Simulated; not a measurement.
## Pb_Si (−1) in a 72-atom cell of SiO2 (P3_121)

Aim: the structure, spin and electronic states of Pb_Si in SiO2 (P3_121) with charge −1. The model is a cell of 72 host atoms with 1 Si taken out and 1 Pb put in.

Program: an electronic-structure code. Level of theory: plane-wave PAW DFT, r2SCAN; relaxation and single points of a defect supercell at fixed charge in a uniform background. Results are calculated unless marked as measured.

### 1. The starting structure

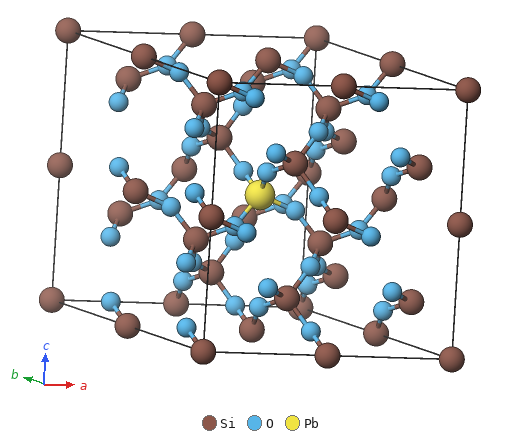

Start, viewed slightly off an axis; silicon brown, oxygen blue, lead yellow. Bonds to atoms that aren't drawn are left out. Some periodic images of atoms are drawn too.

The cell holds 72 atoms: 23 Si, 48 O and 1 Pb. Its edges and angles: a = 9.842 Å, b = 9.842 Å, c = 10.833 Å, α = 90.0°, β = 90.0°, γ = 120.0°. It derives from SiO2 (space group P3_121). Nearest the centre at fractional (0.266, 0.266, 0.500): Pb10 at 0.00 Å, O9 at 1.61 Å, O14 at 1.61 Å, O16 at 1.62 Å, O4 at 1.62 Å, Si30 at 3.06 Å, Si38 at 3.06 Å, Si12 at 3.06 Å. The cell carries charge −1.

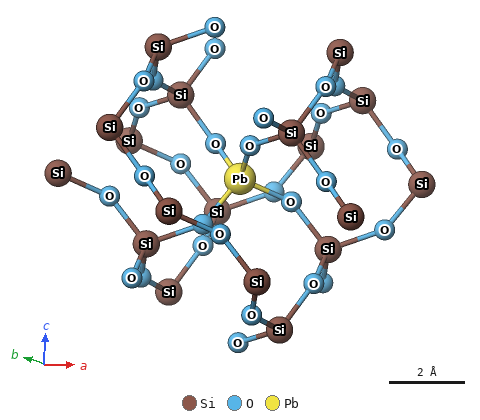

The atoms within 5 Å of the centre.

Screening for the image-charge correction: ε∞ = (2.49, 2.49, 2.52), ε0 = (4.64, 4.64, 4.86), computed on the host (DFPT, PBEsol, on the r2SCAN cell), and a cell off the functional's own equilibrium shifts the ionic part.

The cell's shortest repeat is 9.8 Å.

Spin is on, and the cell's moment is fixed at 1 μB.

### 2. Relaxing the atoms, r2SCAN

Random displacements of about 0.05 Å break the site symmetry at the start, so that the relaxation can reach a distorted minimum if there is one. Forces are taken at one point at (¼, ¼, ¼). The cell holds 1 electron more than the neutral one, with a uniform background that keeps it neutral on the whole. The electron count is odd, so at least one spin is unpaired; this run locks the moment at 1 μB.

qm1_M1.relax/input.yaml

```yaml
crystal:
  lattice:
    - [9.84220413, 0.0, 0.0]
    - [-4.92110207, 8.52359881, 0.0]
    - [0.0, 0.0, 10.83306953]
  atoms:
    - { symbol: Si, position: [0.26551436, 0.26551436, 0.0] }
    - { symbol: Si, position: [0.0, 0.23448564, 0.33333333] }
    - { symbol: Si, position: [0.23448564, 0.0, 0.16666667] }
    - { symbol: O, position: [0.13451903, 0.2066065, 0.39229212] }
    - { symbol: O, position: [0.2933935, 0.42791253, 0.05895878] }
    - { symbol: O, position: [0.07208747, 0.36548097, 0.22562545] }
    - { symbol: O, position: [0.2066065, 0.13451903, 0.10770788] }
    - { symbol: O, position: [0.36548097, 0.07208747, 0.27437455] }
    - { symbol: O, position: [0.42791253, 0.2933935, 0.44104122] }
    - { symbol: Pb, position: [0.26551436, 0.26551436, 0.5] }
    - { symbol: Si, position: [0.0, 0.23448564, 0.83333333] }
    - { symbol: Si, position: [0.23448564, 0.0, 0.66666667] }
    - { symbol: O, position: [0.13451903, 0.2066065, 0.89229212] }
    - { symbol: O, position: [0.2933935, 0.42791253, 0.55895878] }
    - { symbol: O, position: [0.07208747, 0.36548097, 0.72562545] }
    - { symbol: O, position: [0.2066065, 0.13451903, 0.60770788] }
    - { symbol: O, position: [0.36548097, 0.07208747, 0.77437455] }
    - { symbol: O, position: [0.42791253, 0.2933935, 0.94104122] }
    - { symbol: Si, position: [0.26551436, 0.76551436, 0.0] }
    - { symbol: Si, position: [0.0, 0.73448564, 0.33333333] }
    - { symbol: Si, position: [0.23448564, 0.5, 0.16666667] }
    - { symbol: O, position: [0.13451903, 0.7066065, 0.39229212] }
    - { symbol: O, position: [0.2933935, 0.92791253, 0.05895878] }
    - { symbol: O, position: [0.07208747, 0.86548097, 0.22562545] }
    - { symbol: O, position: [0.2066065, 0.63451903, 0.10770788] }
    - { symbol: O, position: [0.36548097, 0.57208747, 0.27437455] }
    - { symbol: O, position: [0.42791253, 0.7933935, 0.44104122] }
    - { symbol: Si, position: [0.26551436, 0.76551436, 0.5] }
    - { symbol: Si, position: [0.0, 0.73448564, 0.83333333] }
    - { symbol: Si, position: [0.23448564, 0.5, 0.66666667] }
    - { symbol: O, position: [0.13451903, 0.7066065, 0.89229212] }
    - { symbol: O, position: [0.2933935, 0.92791253, 0.55895878] }
    - { symbol: O, position: [0.07208747, 0.86548097, 0.72562545] }
    - { symbol: O, position: [0.2066065, 0.63451903, 0.60770788] }
    - { symbol: O, position: [0.36548097, 0.57208747, 0.77437455] }
    - { symbol: O, position: [0.42791253, 0.7933935, 0.94104122] }
    - { symbol: Si, position: [0.76551436, 0.26551436, 0.0] }
    - { symbol: Si, position: [0.5, 0.23448564, 0.33333333] }
    - { symbol: Si, position: [0.73448564, 0.0, 0.16666667] }
    - { symbol: O, position: [0.63451903, 0.2066065, 0.39229212] }
    - { symbol: O, position: [0.7933935, 0.42791253, 0.05895878] }
    - { symbol: O, position: [0.57208747, 0.36548097, 0.22562545] }
    - { symbol: O, position: [0.7066065, 0.13451903, 0.10770788] }
    - { symbol: O, position: [0.86548097, 0.07208747, 0.27437455] }
    - { symbol: O, position: [0.92791253, 0.2933935, 0.44104122] }
    - { symbol: Si, position: [0.76551436, 0.26551436, 0.5] }
    - { symbol: Si, position: [0.5, 0.23448564, 0.83333333] }
    - { symbol: Si, position: [0.73448564, 0.0, 0.66666667] }
    - { symbol: O, position: [0.63451903, 0.2066065, 0.89229212] }
    - { symbol: O, position: [0.7933935, 0.42791253, 0.55895878] }
    - { symbol: O, position: [0.57208747, 0.36548097, 0.72562545] }
    - { symbol: O, position: [0.7066065, 0.13451903, 0.60770788] }
    - { symbol: O, position: [0.86548097, 0.07208747, 0.77437455] }
    - { symbol: O, position: [0.92791253, 0.2933935, 0.94104122] }
    - { symbol: Si, position: [0.76551436, 0.76551436, 0.0] }
    - { symbol: Si, position: [0.5, 0.73448564, 0.33333333] }
    - { symbol: Si, position: [0.73448564, 0.5, 0.16666667] }
    - { symbol: O, position: [0.63451903, 0.7066065, 0.39229212] }
    - { symbol: O, position: [0.7933935, 0.92791253, 0.05895878] }
    - { symbol: O, position: [0.57208747, 0.86548097, 0.22562545] }
    - { symbol: O, position: [0.7066065, 0.63451903, 0.10770788] }
    - { symbol: O, position: [0.86548097, 0.57208747, 0.27437455] }
    - { symbol: O, position: [0.92791253, 0.7933935, 0.44104122] }
    - { symbol: Si, position: [0.76551436, 0.76551436, 0.5] }
    - { symbol: Si, position: [0.5, 0.73448564, 0.83333333] }
    - { symbol: Si, position: [0.73448564, 0.5, 0.66666667] }
    - { symbol: O, position: [0.63451903, 0.7066065, 0.89229212] }
    - { symbol: O, position: [0.7933935, 0.92791253, 0.55895878] }
    - { symbol: O, position: [0.57208747, 0.86548097, 0.72562545] }
    - { symbol: O, position: [0.7066065, 0.63451903, 0.60770788] }
    - { symbol: O, position: [0.86548097, 0.57208747, 0.77437455] }
    - { symbol: O, position: [0.92791253, 0.7933935, 0.94104122] }
  host:
    repeats: [2, 2, 2]
    atoms:
      - { symbol: Si, position: [0.53102872, 0.53102872, 0.0] }
      - { symbol: Si, position: [0.0, 0.46897128, 0.66666667] }
      # ... 7 more atoms of the perfect host
total_charge: -1
basis:
  ecutwfc: 500
  xc_grid: 2
hamiltonian:
  xc: r2scan
  pseudopotentials: { kind: paw, paw: { folder: soft_1 } }
kpoints:
  mp_grid: { grid: [1, 1, 1], shift: [0.25, 0.25, 0.25] }
magnetization:
  spin_polarized: true
  initial_magnetization: 1
  spin_locking: { lock_magnetization: hard }
scf:
  occupations: { method: fixed }
  max_iter: 60
output:
  forces: true
  charged_corrections:
    epsilon: [2.49, 2.49, 2.52]
    static_epsilon: [4.64, 4.64, 4.86]
    defect_position: [0.265514, 0.265514, 0.5]
relax:
  f_tol: 0.02
  max_steps: 80
  random_displacement: { amplitude: 0.05, seed: 9822 }
checkpoint:
  write: "../qm1_M1.relax.run"
  compress: false
  write_wavefunctions: true
  write_every: 100000
```

The run is started by

```sh
$ dft run input.yaml --threads 4 --pin off --max-ram 15073MiB --backend cpu --events-out ev --progress --plain --runs-dir out
```

Numbers of over 12 decimals in the logs are rounded to 6 here.

Output:

```text
[... repeated set-up lines and file paths are left out, and long positions are rounded to six places ...]
Warning: This run holds its total moment fixed (magnetization.spin_locking.lock_magnetization: hard) and mixes its density by anderson or broyden (scf.mixing.algorithm, typed or taken by auto). [...]
Engine: dft, aarch64-unknown-linux-gnu
Pseudopotentials: kind: paw
Pseudopotential: Si, paw, valence charge 4, recommended cutoff 500 eV (meta_gga), soft_1/Si.paw
Pseudopotential: O, paw, valence charge 6, recommended cutoff 500 eV (meta_gga), soft_1/O.paw
Pseudopotential: Pb, paw, valence charge 14, recommended cutoff 500 eV (meta_gga), soft_1/Pb.paw
Functional definition: r2SCAN
  parameter k0 = 0.174
  parameter k1 = 0.065
  parameter a1 = 4.9479
  exchange = r2scan_x(k0 = k0, k1 = k1, a1 = a1)
  correlation = r2scan_c
Crystal: 72 atoms, lattice volume = 908.797 Å³
Basis set: ecut = 500 eV, 23025 PW (Γ), exchange–correlation on 144×144×160 points (8 copies of the dense FFT grid, shifted against one another)
Bands: 270, of which v1, the nominal top of the filled ones, is band 198 counted from 1 (197 counted from 0)
Symmetry: 1 space group operations
k-points: 1
Non-local potential: Si, projectors of the file, l = 0: 2, l = 1: 2, l = 2: 1
Non-local potential: O, projectors of the file, l = 0: 2, l = 1: 2, l = 2: 1
Non-local potential: Pb, projectors of the file, l = 0: 2, l = 1: 2, l = 2: 2, l = 3: 1
PAW form: soft (Blöchl's): semilocal exchange-correlation on the pseudo side does not see the compensation charge
PAW frozen core: Si, regenerated for the run's functional (the file was generated under x = pbe(κ = 0.804, μ = 0.219515), c = pbe(β = 0.066725))
PAW frozen core: O, regenerated for the run's functional (the file was generated under x = pbe(κ = 0.804, μ = 0.219515), c = pbe(β = 0.066725))
PAW frozen core: Pb, regenerated for the run's functional (the file was generated under x = pbe(κ = 0.804, μ = 0.219515), c = pbe(β = 0.066725))
PAW one-centre angular grid: Si, 302 points (default); XC on 160 Gauss nodes
PAW one-centre angular grid: O, 302 points (default); XC on 160 Gauss nodes
PAW one-centre angular grid: Pb, 590 points (default); XC on 160 Gauss nodes
Initial density: superposition of atomic densities (chi_scale 0.1, normalization cell, long waves kept (reshape's long-wave potential 0.17 eV rms))
Starting moments: Σ|m| = 1 μB on 72 of 72 sites
Initial wavefunctions: pseudopotential atomic-orbital guess
Functional: x = r2scan, c = r2scan; τ floored in thin density (d = 2e-4 eV/Å³)
SCF iter   1: F=—  HF=-54000.100019 eV  |F-HF|=—  |Δ(HF+E_count)|=         —  Δρ=6.49e-2 (↑6.44e-2 ↓6.49e-2)  dr2=1.40e2  dr2_τ=4.29e0  dr2_m=5.14e-2  M=1.000 μB ∫|m|=1.033 μB  β_m=1.20  ethr=3.10e-3  ⟨swp⟩=5.0  Hψ=2070  notcnv=0  defer=138
preconditioner: auto → Resta (q_TF=auto, 2.375 Å⁻¹)  ε∞=2.9  [insulator: Δε(μ)=1.009 eV  Ē_g=15.200 eV  n_scr=212 (ndim 8)  ℏωp=20.9 eV  f_vac=0.004  ε∞_Penn≈2.9]
spin=Collinear: Resta preconditioning applied to the charge; magnetization (m = ρ↑ − ρ↓) channel mixes plain (no charge-response kernel on spin).
SCF iter   2: F=—  HF=-53974.003714 eV  |F-HF|=—  |Δ(HF+E_count)|=    2.61e1  Δρ=3.25e-2 (↑3.25e-2 ↓3.25e-2)  dr2=3.67e1  dr2_τ=4.06e-1  dr2_m=4.30e-3  M=1.000 μB ∫|m|=1.085 μB  β_m=1.20  ethr=3.10e-3  ⟨swp⟩=3.0  Hψ=965  notcnv=0  defer=140  κ⁻¹=1.0e0(r=1)
SCF iter   3: F=—  HF=-53971.248570 eV  |F-HF|=—  |Δ(HF+E_count)|=    2.76e0  Δρ=1.61e-2 (↑1.61e-2 ↓1.60e-2)  dr2=4.81e0  dr2_τ=8.25e-2  dr2_m=3.52e-3  M=1.000 μB ∫|m|=1.063 μB  β_m=1.20  ethr=3.10e-3  ⟨swp⟩=4.0  Hψ=1018  notcnv=0  defer=139  κ⁻¹=5.5e-2(r=2)
SCF iter   4: F=—  HF=-53971.826006 eV  |F-HF|=—  |Δ(HF+E_count)|=   5.77e-1  Δρ=1.04e-2 (↑1.04e-2 ↓1.01e-2)  dr2=1.60e0  dr2_τ=3.77e-2  dr2_m=1.41e-3  M=1.000 μB ∫|m|=1.062 μB  β_m=1.20  ethr=1.22e-3  ⟨swp⟩=3.0  Hψ=665  notcnv=0  defer=141  κ⁻¹=6.8e-3(r=3)
SCF iter   5: F=—  HF=-53972.113748 eV  |F-HF|=—  |Δ(HF+E_count)|=   2.88e-1  Δρ=1.90e-3 (↑1.57e-3 ↓1.90e-3)  dr2=6.25e-2  dr2_τ=1.90e-3  dr2_m=5.57e-3  M=1.000 μB ∫|m|=1.057 μB  β_m=1.20  ethr=4.05e-4  ⟨swp⟩=3.0  Hψ=759  notcnv=0  defer=141  κ⁻¹=4.6e-4(r=4)
SCF iter   6: F=—  HF=-53972.125553 eV  |F-HF|=—  |Δ(HF+E_count)|=   1.18e-2  Δρ=1.15e-3 (↑1.13e-3 ↓1.15e-3)  dr2=3.13e-2  dr2_τ=7.62e-4  dr2_m=4.03e-4  M=1.000 μB ∫|m|=1.045 μB  β_m=1.20  ethr=1.58e-5  ⟨swp⟩=3.5  Hψ=816  notcnv=0  defer=141  κ⁻¹=1.2e-4(r=5)
SCF iter   7: F=—  HF=-53972.138038 eV  |F-HF|=—  |Δ(HF+E_count)|=   1.25e-2  Δρ=5.96e-4 (↑4.83e-4 ↓5.96e-4)  dr2=5.98e-3  dr2_τ=1.67e-4  dr2_m=1.16e-4  M=1.000 μB ∫|m|=1.049 μB  β_m=1.20  ethr=7.92e-6  ⟨swp⟩=3.0  Hψ=832  notcnv=0  defer=141  κ⁻¹=3.5e-5(r=6)
SCF iter   8: F=—  HF=-53972.141845 eV  |F-HF|=—  |Δ(HF+E_count)|=   3.81e-3  Δρ=3.40e-4 (↑3.40e-4 ↓3.10e-4)  dr2=2.25e-3  dr2_τ=5.17e-5  dr2_m=2.66e-5  M=1.000 μB ∫|m|=1.049 μB  β_m=1.20  ethr=1.51e-6  ⟨swp⟩=2.0  Hψ=730  notcnv=0  defer=141  κ⁻¹=1.6e-5(r=7)
SCF iter   9: F=—  HF=-53972.143591 eV  |F-HF|=—  |Δ(HF+E_count)|=   1.75e-3  Δρ=9.75e-5 (↑9.49e-5 ↓9.75e-5)  dr2=1.92e-4  dr2_τ=5.55e-6  dr2_m=1.16e-5  M=1.000 μB ∫|m|=1.048 μB  β_m=1.20  ethr=5.69e-7  ⟨swp⟩=2.0  Hψ=803  notcnv=0  defer=141  κ⁻¹=2.2e-6(r=8)
[...]
relax step   9: F+E_penalty+E_count = -53992.59357204 eV  Δ(F+E_penalty+E_count) = -9.378e-4 eV  max|allowed force component| = 2.700e-2 eV/Å  Δτ_max = 0.0093 Å  (8 SCF iters, accepted)
[...]
relax step  10: F+E_penalty+E_count = -53992.59428788 eV  Δ(F+E_penalty+E_count) = -7.158e-4 eV  max|allowed force component| = 1.003e-2 eV/Å  Δτ_max = 0.0280 Å  (9 SCF iters, accepted)
NSCF: frozen V_eff on 1 k-points
the band table was solved once a step of the walk had ended and its energy, with any forces and stress, was formed, with the checks that follow a solve (2957 applications of the Hamiltonian). They found nothing against the state; [...]
iter 1 solved again at ethr=7.57e-12 eV; its pass at ethr=3.10e-3 eV (dr2=2.99e-8 eV) is discarded
SCF iter   1: F=—  HF=-53992.594288 eV  |F-HF|=—  |Δ(HF+E_count)|=         —  Δρ=1.21e-6 (↑1.21e-6 ↓1.15e-6)  dr2=2.99e-8  dr2_τ=6.21e-10  dr2_m=4.40e-10  M=1.000 μB ∫|m|=1.233 μB  β_m=1.20  ethr=7.57e-12  ⟨swp⟩=1.0  Hψ=1502  notcnv=0
SCF iter   2: F=-53992.594288 eV  HF=-53992.594288 eV  |F-HF|=1.61e-8  |Δ(HF+E_count)|=   1.13e-8  Δρ=8.41e-7 (↑8.41e-7 ↓8.41e-7)  dr2=1.75e-8  dr2_τ=3.13e-10  dr2_m=9.17e-12  M=1.000 μB ∫|m|=1.233 μB  ethr=7.57e-12  ⟨swp⟩=2.5  Hψ=944  notcnv=0
SCF 11 converged in 2 iterations: F = -53992.594288 eV  dr2 = 1.75e-8
NSCF: frozen V_eff on 1 k-points
the band table was solved once a step of the walk had ended and its energy, with any forces and stress, was formed, with the checks that follow a solve (1870 applications of the Hamiltonian). They found nothing against the state; [...]
SCF converged after 2 iterations
Stability not checked: this state was not tested for a lower state beside it, because the mixer in use, unlike msr1, does not test its closes by its own steps (another_mixer; see scf.mixing.algorithm and scf.lower_state_search)
Magnetization: 1.0000 μB (198.0000 up, 197.0000 down)
Absolute magnetization: 1.1512 μB (∫|ρ↑−ρ↓|, with the PAW one-centre terms)
Spin contamination: 0.0034 ħ² per cell (⟨S²⟩ above its minimum at these occupations)
Per-site moments (μB) at R_I (Å): [(1.2172219079232943e-5, 0.663873), (0.000858732, 0.653754), (-3.594361181274462e-5, 0.663066), [... 69 left out ...]
Free energy (F): -53992.594288 eV
Harris-Foulkes:  -53992.594288 eV  (|F-HF|=1.61e-8)
Internal energy: -53992.594288 eV  (E = F + TS)
E sigma→0 (E₀):  -53992.594288 eV
Fermi energy:    5.379910 (↑ 5.379910, ↓ 2.894062) eV
--- Per-component energies (eV) ---
  E_band       = -1907.478599
  E_kinetic    = 9661.610693
  E_local      = -24308.061643  (includes V_loc(G=0)·N_el)
  E_nonlocal   = 3283.712979
  E_hartree    = 8971.134083
  E_xc         = -4870.241383
  E_vxc        = -6333.521064  (∫ρ·V_xc dr)
  E_paw        = -30309.966735  (= ΣΔE_a)
  E_vpaw       = -2550.920371  (= ΣTr[D̂ρ^β])
  E_aug_tail   = 0.013508  (compensation charges beyond the density's cutoff)
  E_vtau       = 397.419526  (kinetic-family band-sum trace: ∫τ·v_τ [+ j·A + Jᵃ·Aᵃ] dr)
  E_ewald      = -16418.469956
  E_core_change = -2.325833  (= ΣΔE_core)
  E_smearing   = -0.000000  (= −TS)
  E_closure    = 0.000000  (closes the sum)
  E_deformation_potential = -12.116866  (in the stress; not in F)
  Σ components = -53992.594288   (vs F -53992.594288, Δ=0.00e0)
--- Forces (eV/Å), atoms counted from 1 ---
  atom   1  Si     0.00053331    -0.00004964    -0.00154152
  atom   2  Si     0.00151212    -0.00341600     0.00279164
  [... 1 atom left out ...]
  atom   4  O     -0.00446104    -0.00317467    -0.00330906
  [... 4 atoms left out ...]
  atom   9  O     -0.00448966     0.00172385     0.00139375
  atom  10  Pb    -0.00003592     0.00738776     0.01005318
  [... 1 atom left out ...]
  atom  12  Si     0.00033061     0.00155287    -0.00051907
  [... 1 atom left out ...]
  atom  14  O      0.00769302    -0.00316333    -0.00167284
  [... 1 atom left out ...]
  atom  16  O      0.00025331     0.00213684    -0.00246640
  [... 13 atoms left out ...]
  atom  30  Si    -0.00194590    -0.00331360     0.00085655
  [... 1 atom left out ...]
  atom  32  O      0.00046806    -0.00092862    -0.00238691
  [... 5 atoms left out ...]
  atom  38  Si     0.00029926    -0.00212848    -0.00395599
  [... 34 atoms left out ...]
  max |Σ_I F_I| component: 8.37e-4 eV/Å
--- Charged-cell corrections in eV (Makov–Payne, q = -1.000 e, ε = [4.640, 4.640, 4.860]) ---
  F (periodic)     = -53992.594288  (uncorrected; the corrections below are reported, never added to it)
  E_corr1          = +0.447975  (monopole, q²α_M/2ε̄L, of the cell on which ε is isotropic)
  F Makov-Payne    = -53992.146313  (F + E_corr1; no measured alignment; for a localised charge, not one spread in a band: unchecked)
  no potential alignment in this run, which stands beside a crystal: run the host's input off dft write-host-input, and read the two finished runs by dft place-levels (neither reads a slab, a wire or a sheet, whose cell leaves a vacuum)
--- Band table (eV) ---
  k-point 0 ↑: bands = ["-17.9924", "-17.8288", "-17.7856", "-17.7508", [... 262 left out ...] "15.0963", "15.1415", "15.2216", "15.2426"]
  k-point 0 ↓: bands = ["-17.9909", "-17.8270", "-17.7841", "-17.7485", [... 262 left out ...] "15.1121", "15.1596", "15.2304", "15.2532"]
--- Relaxed structure (10 steps of the walk, 10 accepted, 0 SCFs on fresh bases) ---
  F+E_penalty+E_count = -53992.59428788 eV   max|allowed force component| = 1.003e-2 eV/Å
  atoms:
    - { symbol: Si, position: [0.274970, 0.274578, -0.000512] }
    - { symbol: Si, position: [-0.001524, 0.217875, 0.317718] }
    [... 1 atom left out ...]
    - { symbol: O, position: [0.131883, 0.175794, 0.342555] }
    [... 4 atoms left out ...]
    - { symbol: O, position: [0.507195, 0.314696, 0.448168] }
    - { symbol: Pb, position: [0.286086, 0.289213, 0.497449] }
    [... 1 atom left out ...]
    - { symbol: Si, position: [0.220821, 0.000913, 0.679945] }
    [... 1 atom left out ...]
    - { symbol: O, position: [0.326416, 0.512935, 0.558160] }
    [... 1 atom left out ...]
    - { symbol: O, position: [0.182647, 0.136559, 0.653512] }
    [... 13 atoms left out ...]
    - { symbol: Si, position: [0.234272, 0.530286, 0.671535] }
    [... 1 atom left out ...]
    - { symbol: O, position: [0.280163, 0.948278, 0.556852] }
    [... 5 atoms left out ...]
    - { symbol: Si, position: [0.528727, 0.231868, 0.330213] }
    [... 34 atoms left out ...]
```

Run time: 7.9 min. Hardware: 4 threads of Arm Neoverse V1, shared host; peak memory 3.7 GiB.

[end of part 1 of 2]

[Logs are printed without paths, hosts, clocks, repeated set-up lines and the standing remarks that a program may print on its own settings, such as how far it seeks lower states.]

[Hosts, paths, dates, database ids (printed as entryN), source tags and the programs' standing remarks are cut or masked in the printed files.]

[A defect's name tells the site on which it was built; relaxed atoms can leave that site.]

[For some hosts the program warned that the k-mesh of the response run may be too coarse for force constants and the static dielectric constant; such warnings are not shown here.]
